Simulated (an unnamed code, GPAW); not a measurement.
# Accuracy in the optics of NbAuS3 (model structure)

Aim: to see which settings the spectrum of NbAuS3 (model structure) depends on. The structure is a model built here, which may or may not match a known phase. It was built so: All Ag replaced by Au and O replaced by S in the Pm-3m structure of NbAgO3. The cell is first relaxed with the unnamed code.

Calculated with GPAW 26.7.0; DFT, revPBE, plane-wave PAW (GPAW data sets), scalar-relativistic, RPA, optical limit.

**1. Starting point**

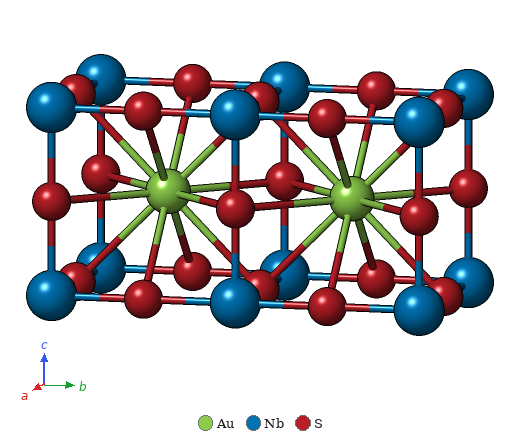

The starting structure, seen slightly off an axis (gold green, niobium blue, sulfur red). 1×2×1 cells are drawn. Some periodic images of atoms are drawn too.

**2. Relaxation**

Spectra hang on bond lengths, so the cell is first brought to its minimum.

This step: DFT, revPBE, plane-wave PAW, default files, scalar-relativistic, relaxation (unnamed code).

Contents of input.yaml:

```yaml
crystal:
  lattice:
    - [4.7954484, 0.0, 0.0]
    - [0.0, 4.7954484, 0.0]
    - [0.0, 0.0, 4.7954484]
  atoms:
    - { symbol: Au, position: [0.5, 0.5, 0.5] }
    - { symbol: Nb, position: [0.0, 0.0, 0.0] }
    - { symbol: S, position: [0.0, 0.0, 0.5] }
    - { symbol: S, position: [0.0, 0.5, 0.0] }
    - { symbol: S, position: [0.5, 0.0, 0.0] }
kpoints:
  mp_grid: { grid: [5, 5, 5] }
scf:
  occupations: { method: fermi_dirac, width: 0.05 }
hamiltonian:
  xc: revpbe
output:
  forces: true
  stress: true
  write_density: true
  write_potential: true
  elf: true
  volumetric_format: npy
relax:
  f_tol: 0.02
  max_steps: 50
  cell: {}
```

Started as:

```bash
$ dft run input.yaml --threads 1 --pin off --max-ram 4096MiB --backend cpu --events-out ev --progress --plain --runs-dir out
```

Numbers of over 12 decimals in the logs are rounded to 6 here.

Output:

```text
Engine: dft, aarch64-unknown-linux-gnu
Pseudopotentials: kind: paw
Pseudopotential: Au, paw, valence charge 19, recommended cutoff 420 eV (normal), Au.paw
Pseudopotential: Nb, paw, valence charge 13, recommended cutoff 420 eV (normal), Nb.paw
Pseudopotential: S, paw, valence charge 6, recommended cutoff 420 eV (normal), S.paw
Functional definition: revPBE
  parameter kappa = 1.245
[...]
F+E_penalty+E_count = -20430.18003991 eV   max|allowed force component| = 1.630e-29 eV/Å   (the final SCF, on the basis selected at the relaxed cell)
  cell:  # Å, volume = 112.5956 Å³
    - [4.828815, 0, 0.0]
    - [0, 4.828815, 0.0]
    - [0.0, 0.0, 4.828815]
  atoms:
    - { symbol: Au, position: [0.5, 0.5, 0.5] }
    - { symbol: Nb, position: [0, 0, 0] }
    - { symbol: S, position: [0, 0, 0.5] }
    - { symbol: S, position: [0, 0.5, 0] }
    - { symbol: S, position: [0.5, 0, 0] }
[key lines of the parts left out:]
SCF converged after 6 iterations
Free energy (F): -20430.180040 eV
Fermi energy:    8.102715 eV
P = ⅓ Tr σ = -0.0045 GPa (-0.045 kbar)
```

Elapsed: 8.5 s, on 1 thread of Arm Neoverse V2, shared host; peak memory 0.38 GiB.

Relaxation path:

| step | energy less that of the first step (eV) | largest force component (eV/Å) | pressure (GPa) | volume (Å³) |
| --- | --- | --- | --- | --- |
| 1 | 0.0000 | 0.0000 | 1.72 | 110.28 |
| 2 | -0.0118 | 0.0000 | -0.11 | 112.75 |
| 3 | -0.0119 | 0.0000 | 0.00 | 112.60 |
| 4* | -0.0122 | 0.0000 | 0.00 | 112.60 |

Relaxation steps marked * repeat the geometry before them on a plane-wave basis chosen anew for their cell, so energy and pressure can jump there.

The run keeps the 48 symmetry operations that it works with, so distortions that break them were not tested.

| conventional cell, symmetrised | before | after | change |
| --- | --- | --- | --- |
| a (Å) | 4.795 | 4.829 | +0.7 % |
| b (Å) | 4.795 | 4.829 | +0.7 % |
| c (Å) | 4.795 | 4.829 | +0.7 % |
| volume (Å³/atom) | 22.06 | 22.52 | +2.1 % |

The relaxed structure:

```
Au Nb S
1.0
     4.82881    0.00000    0.00000
     0.00000    4.82881    0.00000
     0.00000    0.00000    4.82881
Au Nb S
1 1 3
Direct
  0.50000 0.50000 0.50000
  0.00000 0.00000 0.00000
  0.00000 0.00000 0.50000
  0.00000 0.50000 0.00000
  0.50000 0.00000 0.00000
```

The relaxation ends with a pressure of 0.00 GPa.

**3. Ground state**

First the ground state: is it a metal or has it a gap?

This step: DFT, revPBE, plane-wave PAW (GPAW data sets), scalar-relativistic, ground state (GPAW 26.7.0).

Contents of gs.py:

```python
from ase import Atoms
from ase.dft.bandgap import bandgap
from gpaw import GPAW, PW, FermiDirac

atoms = Atoms(['Au', 'Nb', 'S', 'S', 'S'],
              cell=[[4.82881452, 0.00000000, 0.00000000],
                    [0.00000000, 4.82881452, 0.00000000],
                    [0.00000000, 0.00000000, 4.82881452]],
              scaled_positions=[[0.50000000, 0.50000000, 0.50000000],
                                [0.00000000, 1.00000000, 1.00000000],
                                [1.00000000, 0.00000000, 0.50000000],
                                [0.00000000, 0.50000000, 0.00000000],
                                [0.50000000, 0.00000000, 1.00000000]],
              pbc=[True, True, True])
atoms.calc = GPAW(mode=PW(450), xc='revPBE', kpts={'size': (5, 5, 5), 'gamma': True},
                  occupations=FermiDirac(0.05), maxiter=150, txt='gs.txt')
print('energy (eV)', atoms.get_potential_energy())
print('Fermi level (eV)', atoms.calc.get_fermi_level())
print('valence electrons', atoms.calc.get_number_of_electrons())
print('gap (eV)', bandgap(atoms.calc, output=None)[0])
print('direct gap (eV)', bandgap(atoms.calc, direct=True, output=None)[0])
atoms.calc.write('gs.gpw')
```

Started as:

```bash
$ OMP_NUM_THREADS=1 python gs.py
```

Output:

```text
__  _  _
 | _ |_)|_||  |
 |__||  | ||/\| - 26.7.0

Versions:
  Python: 3.12.14
  ASE:    3.29.0
  Numpy:  2.5.5
  Scipy:  1.18.1
  Libxc:  7.0.0

Input parameters:
  mode=PW(ecut=450.000000),
  kpts=MonkhorstPack(size=(5, 5, 5), gamma=True),
  maxiter=150,
  occupations=Occupations(name='fermi-dirac', width=0.05, fixmagmom=False),
  xc=XC(name='revPBE')

Diagonalizing LCAO Hamiltonian
Converting LCAO to pw mode
[...]
| band index |      eig [eV] | occ [0-2] |
|          0 |       -50.723 |     2.000 |
|        ... |               |           |
|         17 |         3.891 |     2.000 |
|         18 |         4.432 |     2.000 |
[...]
|         28 |        12.460 |     0.000 |
|         29 |        12.460 |     0.000 |

No gap
No difference between direct/indirect transitions

--- standard output ---
energy (eV) -24.025998
Fermi level (eV) 5.083787
valence electrons 42.0
gap (eV) 0.0
direct gap (eV) 0.0
[key lines of the parts left out:]
Converged in 11 steps
Free energy:     -24.044141
dipole moment: (-48.724318, -48.724318, -48.724318)  # |e|*Ang
```

Read-outs, printed or worked out from the files:

```
energy       : -24.03 eV
Fermi energy : 5.084 eV
electrons    : 42
```

There are states at the Fermi level within the smearing, so the occupations stay smeared and the carriers get a Drude term.

**4. Bands for the response**

The response needs many more empty bands than the density does.

This step: DFT, revPBE, plane-wave PAW (GPAW data sets), scalar-relativistic, bands at fixed density (GPAW 26.7.0).

Contents of nscf.py:

```python
from ase.dft.bandgap import bandgap
from gpaw import GPAW, FermiDirac

calc = GPAW('gs.gpw').fixed_density(kpts={'size': (8, 8, 8), 'gamma': True}, nbands=65, convergence={'bands': 59},
                                    occupations=FermiDirac(0.05), txt='nscf.txt')
print('gap (eV)', bandgap(calc, output=None)[0])
print('direct gap (eV)', bandgap(calc, direct=True, output=None)[0])
print('top band over the Fermi level (eV)', min(calc.get_eigenvalues(kpt=k)[58] for k in range(len(calc.get_ibz_k_points()))) - calc.get_fermi_level())
calc.write('full.gpw', mode='all')
```

Started as:

```bash
$ OMP_NUM_THREADS=1 python nscf.py
```

Output:

```text
Diagonalizing LCAO Hamiltonian
Converting LCAO to pw mode
convergence criteria:
- Maximum integral of absolute [eigenst]ate change: 4e-08 eV^2 / valence electron
maximum number of iterations: 150

SCF iterations
|iter     |      energy | eigst |  dens |
|iter:   1||             | +3.17 |       |
|iter:   2||             | +2.02 |       |
|iter:   3||             | +0.93 |       |
[...]
|iter:  13||             | -6.54 |       |
|iter:  14||             | -7.16 |       |
|iter:  15||             | -7.86c|       |
SCF steps: 15
  __  _  _
 | _ |_)|_||  |
 |__||  | ||/\| - 26.7.0

Versions:
  Python: 3.12.14
  ASE:    3.29.0
  Numpy:  2.5.5
  Scipy:  1.18.1
  Libxc:  7.0.0

Input parameters:
  mode=PW(ecut=450.000000),
  convergence={'bands': 59},
  gpts=array([24, 24, 24]),
  kpts=MonkhorstPack(size=(8, 8, 8), gamma=True),
  maxiter=150,
  nbands=65,
  occupations=Occupations(name='fermi-dirac', width=0.05, fixmagmom=False),
  parallel={},
  xc=XC(name='revPBE')

--- standard output ---
gap (eV) 0.0
direct gap (eV) 0.0
top band over the Fermi level (eV) 21.898232
```

**5. Dielectric function, RPA**

Local fields let the induced charge screen the field inside the cell, which as a rule lowers ε, most along directions where the density is uneven.

This step: DFT, revPBE, plane-wave PAW (GPAW data sets), scalar-relativistic, RPA, optical limit (GPAW 26.7.0).

Contents of df.py:

```python
from gpaw.response.df import DielectricFunction

df = DielectricFunction('full.gpw', frequencies={'type': 'nonlinear', 'domega0': 0.03, 'omega2': 8},
                        ecut=50,
                        eta=0.2,
                        nbands=59,
                        rate=0.1,
                        txt='df.txt')
for direction in ['x']:
    df.get_dielectric_function(xc='RPA', direction=direction, filename=f'df_{direction}.csv')
```

Started as:

```bash
$ OMP_NUM_THREADS=1 python df.py
```

Output:

```text
Using integrator: PointIntegrator
NonLinearFrequencyDescriptor(from 0.000 to 79.533 eV, 519 points)
Nonperiodic BCs:  [False False False]
Using integrator: PointIntegrator
NonLinearFrequencyDescriptor(from 0.000 to 79.533 eV, 519 points)
Nonperiodic BCs:  [False False False]
Using integrator: PointIntegrator

Calculating chi0 body with:
    Ground state adapter containing:
    Number of spins: 1
    Number of kpoints: 512
    Number of irreducible kpoints: 35
    Number of completely occupied states: 18
    Number of partially occupied states: 25

[...]
Integral kind: spectral function wings

Calculating drude chi0 with:
    Number of frequency points:519
    Plasma frequency decay rate: 0.1 eV

    Ground state adapter containing:
    Number of spins: 1
    Number of kpoints: 512
    Number of irreducible kpoints: 35
    Number of completely occupied states: 18
    Number of partially occupied states: 25

Symmetries of q_c:
    Direct symmetries (Uq -> q): 48
    Indirect symmetries (TUq -> q): 0
In total 48 allowed symmetries.

35 groups of equivalent kpoints. 93.1640625% reduction.

Integral kind: intraband
Plasma frequency:
[[3.-0.j 0.+0.j 0.+0.j]
 [0.+0.j 3.-0.j 0.+0.j]
 [0.+0.j 0.+0.j 3.-0.j]]
```

Sum at mesh points, not converged in k. Table of Im ε, E ∥ x by photon energy; read off at these points:

| photon energy (eV) | Im ε, E ∥ x |
| --- | --- |
| 1.0 | 25.0 |
| 2.0 | 14.1 |
| 2.2 | 14.8 |
| 3.0 | 6.42 |
| 4.0 | 5.12 |
| 5.0 | 3.90 |
| 6.0 | 4.83 |
| 7.0 | 3.51 |
| 8.0 | 3.05 |
| 9.0 | 2.58 |
| 10.0 | 1.78 |
| 11.0 | 1.30 |
| 12.0 | 1.24 |
| 13.0 | 1.24 |
| 14.0 | 1.17 |
| 15.0 | 1.18 |
| 16.0 | 1.08 |
| 17.0 | 0.837 |
| 18.0 | 0.784 |
| 19.0 | 0.745 |
| 20.0 | 0.675 |
| 21.0 | 0.598 |

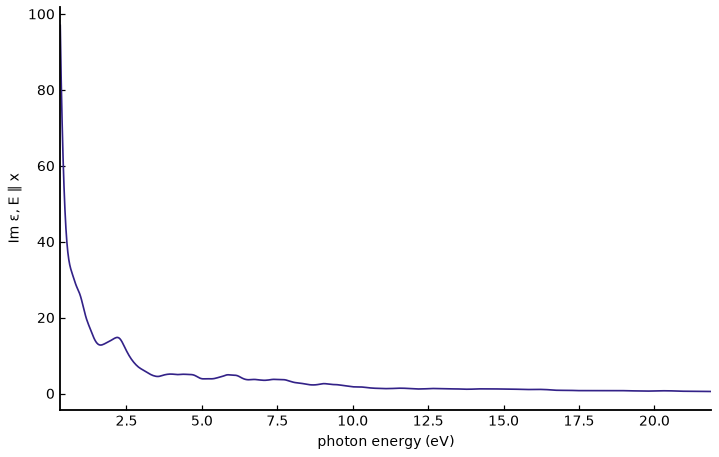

Im ε, E ∥ x, plotted against photon energy.

The Im ε, E ∥ x has a distinct peak at 2.21 eV. 

**6. Local-field cutoff, 15 eV**

The size of the dielectric matrix is changed.

Changes to df.py since step 5:

```diff
@@ -3,3 +3,3 @@
 df = DielectricFunction('full.gpw', frequencies={'type': 'nonlinear', 'domega0': 0.03, 'omega2': 8},
-                        ecut=50,
+                        ecut=15,
                         eta=0.2,
```

Started as:

```bash
$ OMP_NUM_THREADS=1 python df.py
```

Output:

```text
Using integrator: PointIntegrator
NonLinearFrequencyDescriptor(from 0.000 to 79.533 eV, 519 points)
Nonperiodic BCs:  [False False False]
Using integrator: PointIntegrator
NonLinearFrequencyDescriptor(from 0.000 to 79.533 eV, 519 points)
Nonperiodic BCs:  [False False False]
Using integrator: PointIntegrator

Calculating chi0 body with:
    Ground state adapter containing:
    Number of spins: 1
    Number of kpoints: 512
    Number of irreducible kpoints: 35
    Number of completely occupied states: 18
    Number of partially occupied states: 25

[...]
Integral kind: spectral function wings

Calculating drude chi0 with:
    Number of frequency points:519
    Plasma frequency decay rate: 0.1 eV

    Ground state adapter containing:
    Number of spins: 1
    Number of kpoints: 512
    Number of irreducible kpoints: 35
    Number of completely occupied states: 18
    Number of partially occupied states: 25

Symmetries of q_c:
    Direct symmetries (Uq -> q): 48
    Indirect symmetries (TUq -> q): 0
In total 48 allowed symmetries.

35 groups of equivalent kpoints. 93.1640625% reduction.

Integral kind: intraband
Plasma frequency:
[[3.-0.j 0.+0.j 0.+0.j]
 [0.+0.j 3.-0.j 0.+0.j]
 [0.+0.j 0.+0.j 3.-0.j]]
```

The local-field cutoff is low, so local fields may not be converged.

The runs together. Im ε against photon energy; read off at these points:

| photon energy (eV) | base run | local-field cutoff, 15 eV |
| --- | --- | --- |
| 2 | 14.1 | 14.5 |
| 4 | 5.12 | 5.24 |
| 6 | 4.83 | 5.13 |
| 8 | 3.05 | 3.54 |
| 10 | 1.78 | 2.04 |
| 12 | 1.24 | 1.67 |
| 14 | 1.17 | 1.62 |
| 16 | 1.08 | 1.19 |
| 18 | 0.784 | 0.730 |
| 20 | 0.675 | 0.401 |

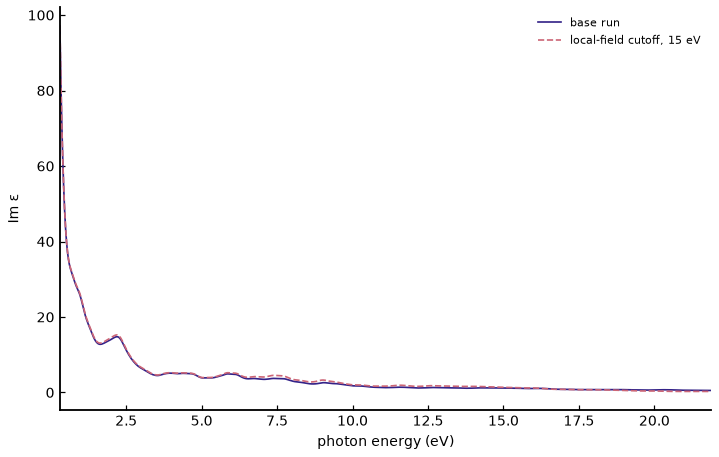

Im ε, plotted against photon energy.

**7. ALDA kernel**

ALDA on top of RPA lets exchange and correlation respond too.

This step: DFT, revPBE, plane-wave PAW (GPAW data sets), scalar-relativistic, linear-response TDDFT with the ALDA kernel, optical limit (GPAW 26.7.0).

Contents of df.py:

```python
from gpaw.response.df import DielectricFunction

df = DielectricFunction('full.gpw', frequencies={'type': 'nonlinear', 'domega0': 0.03, 'omega2': 8},
                        ecut=50,
                        eta=0.2,
                        nbands=59,
                        rate=0.1,
                        txt='df.txt')
for direction in ['x']:
    df.get_dielectric_function(xc='ALDA', direction=direction, filename=f'df_{direction}.csv')
```

Started as:

```bash
$ OMP_NUM_THREADS=1 python df.py
```

Output:

```text
Using integrator: PointIntegrator
NonLinearFrequencyDescriptor(from 0.000 to 79.533 eV, 519 points)
Nonperiodic BCs:  [False False False]
Using integrator: PointIntegrator
NonLinearFrequencyDescriptor(from 0.000 to 79.533 eV, 519 points)
Nonperiodic BCs:  [False False False]
Using integrator: PointIntegrator

Calculating chi0 body with:
    Ground state adapter containing:
    Number of spins: 1
    Number of kpoints: 512
    Number of irreducible kpoints: 35
    Number of completely occupied states: 18
    Number of partially occupied states: 25

[...]
Integral kind: spectral function wings

Calculating drude chi0 with:
    Number of frequency points:519
    Plasma frequency decay rate: 0.1 eV

    Ground state adapter containing:
    Number of spins: 1
    Number of kpoints: 512
    Number of irreducible kpoints: 35
    Number of completely occupied states: 18
    Number of partially occupied states: 25

Symmetries of q_c:
    Direct symmetries (Uq -> q): 48
    Indirect symmetries (TUq -> q): 0
In total 48 allowed symmetries.

35 groups of equivalent kpoints. 93.1640625% reduction.

Integral kind: intraband
Plasma frequency:
[[3.-0.j 0.+0.j 0.+0.j]
 [0.+0.j 3.-0.j 0.+0.j]
 [0.+0.j 0.+0.j 3.-0.j]]
```

The runs together. The Im ε by photon energy; read off at these points:

| photon energy (eV) | base run | ALDA kernel |
| --- | --- | --- |
| 1.0 | 25.0 | 25.1 |
| 2.0 | 14.1 | 14.2 |
| 2.2 | 14.8 | 14.9 |
| 3.0 | 6.42 | 6.48 |
| 4.0 | 5.12 | 5.16 |
| 5.0 | 3.90 | 3.90 |
| 6.0 | 4.83 | 4.86 |
| 7.0 | 3.51 | 3.64 |
| 8.0 | 3.05 | 3.16 |
| 9.0 | 2.58 | 2.80 |
| 10.0 | 1.78 | 1.84 |
| 11.0 | 1.30 | 1.39 |
| 12.0 | 1.24 | 1.36 |
| 13.0 | 1.24 | 1.39 |
| 14.0 | 1.17 | 1.33 |
| 15.0 | 1.18 | 1.29 |
| 16.0 | 1.08 | 1.18 |
| 17.0 | 0.837 | 0.916 |
| 18.0 | 0.784 | 0.867 |
| 19.0 | 0.745 | 0.778 |
| 20.0 | 0.675 | 0.719 |
| 21.0 | 0.598 | 0.534 |

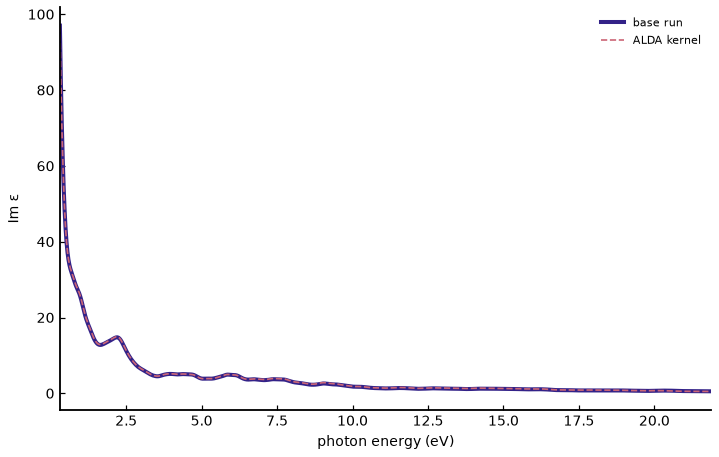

Im ε against photon energy.

The Im ε (base run) has a distinct peak at 2.21 eV. 

(Continued in part 2 of 2.)

[Machine, clock and banner lines and Python warnings are left out of the logs.]

[Logs are printed without paths, hosts, clocks, repeated set-up lines and the standing remarks that a program may print on its own settings, such as how far it seeks lower states.]

[Hosts, paths, dates, database ids (printed as entryN), source tags and the programs' standing remarks are cut or masked in the printed files.]
